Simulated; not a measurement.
# Valence spectra of K₃LuV₂O₈ from ultraviolet to X-rays

K₃LuV₂O₈ in the trigonal space group P3̄m1, a = 5.855 Å and c = 7.578 Å. A PBE+U calculation by the program (a plane-wave cutoff of 420 eV and 3 × 3 × 4 k-points); the density of states was taken on 12 × 12 × 6 k-points. An effective U acts on V d (3.25 eV). Each shell's density of states is weighted with its atomic cross section and broadened (Gaussian of 0.35 eV, Lorentzian of 0.05 eV growing by 0.03 eV per eV of depth).

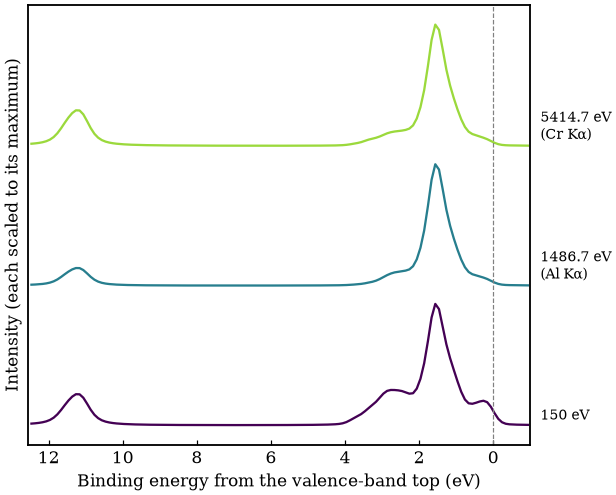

Shares of the plotted intensity:

| photon energy | Lu 4f (%) | O 2p (%) | K 3p (%) | V 3d (%) |
| --- | --- | --- | --- | --- |
| 150 eV | 49 | 26 | 15 | 9 |
| 1486.7 eV (Al Kα) | 82 | 2 | 13 | 1 |
| 5414.7 eV (Cr Kα) | 69 | 2 | 22 | 0 |

The strongest peak in the plot stays near 1.6 eV at every photon energy. Lu 4f gives 49 % of the plotted intensity at 150 eV and 69 % at 5414.7 eV. Another strong line lies outside the plot: Lu 5p at 23.9 eV (with 5414.7 eV photons). Spin–orbit coupling, left out here, splits the Lu 5p line. Deeper filled states (mostly O 2s, near 15.9 eV) aren't shown.

Measured spectra hold satellites and a background too, and their peaks are shifted by self-energy effects. Spin–orbit coupling is left out; it splits the Lu 4f level in two, over 1 eV apart.

Cost of the run (SCF, bands and DOS, PBE+U, spin-polarised, K3LuV2O8, 14 atoms, k-mesh 3×3×4, cutoff 420 eV, dense mesh 12×12×6): 4.6 min of wall time on 4 threads of Arm Neoverse V2, shared host.
